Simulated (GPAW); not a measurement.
Two runs on MgO (Fm-3m).

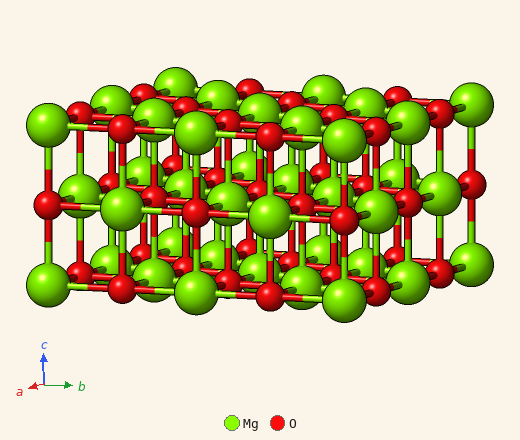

The structure (magnesium green, oxygen red). 2×2×1 conventional cells are drawn. Some periodic images of atoms are drawn too.

The structure is cubic, space group Fm-3m (No. 225). The conventional cell has a = 4.194 Å, b = 4.194 Å, c = 4.194 Å, α = 90.00°, β = 90.00°, γ = 90.00°. Nearest to Mg lie 6 O at 2.10 Å. Nearest to O lie 6 Mg at 2.10 Å. Farther neighbours and most contacts between anions are not listed.

```cif
data_structure
_symmetry_space_group_name_H-M 'P 1'
_symmetry_Int_Tables_number 1
_cell_length_a 2.9656
_cell_length_b 2.9656
_cell_length_c 2.9656
_cell_angle_alpha 60.000
_cell_angle_beta 60.000
_cell_angle_gamma 60.000
_cell_volume 18.44
loop_
_atom_site_label
_atom_site_type_symbol
_atom_site_fract_x
_atom_site_fract_y
_atom_site_fract_z
_atom_site_occupancy
Mg1 Mg 0.00000 0.00000 0.00000 1
O2 O 0.50000 0.50000 0.50000 1
```

The cell and positions are those that the Materials Project relaxed with its own functionals (PBE, PBE+U or r2SCAN), kept fixed.

The first (GPAW, G0W0 on PBE, PAW, 8×8×8 mesh, 96 bands, screening to 175 eV, Godby-Needs plasmon pole) moved the gap on the mesh from 4.89 eV to 7.36 eV.

Q: What gap does the second give (GPAW, G0W0 with rALDA vertex on PBE, PAW, 8×8×8 mesh, 45 bands, screening to 105 eV, Godby-Needs plasmon pole)?

7.25 eV, that is −0.11 eV from the first. 

These stock PAW sets were not made for GW.

In the G0W0 with rALDA vertex run levels were corrected at 1 k point alone, so a gap called «on the mesh» is the least over those, and an edge elsewhere would be missed.

Wall times in the study that this comes from, which may hold more runs than are used here (GPAW, PBE, MgO, 2 atoms, k-mesh 8×8×8, cutoff 600 eV), all on 8 MPI ranks of Intel Xeon 6975P-C (Granite Rapids), shared host:

| run | bands | screening cutoff | frequencies | wall time |
| --- | --- | --- | --- | --- |
| states at fixed density | 106 | – | – | 4.1 s |
| GW | 96 | 175 eV | plasmon pole | 2.1 min |
| GW | 45 | 105 eV | plasmon pole | 33 s |

Each time is that of one step. Some steps read the files of earlier runs, which need not all be listed here.

[Paths, hosts, dates, memory and timing lines, banners, echoed tables and standing remarks are left out of the program output.]

[Logs are printed without paths, hosts, clocks, repeated set-up lines and the standing remarks that a program may print on its own settings, such as how far it seeks lower states.]

[Runs of the session that timed out or met a known fault of the program may be left out.]

[Hosts, paths, dates, database ids (printed as entryN), source tags and the programs' standing remarks are cut or masked in the printed files.]
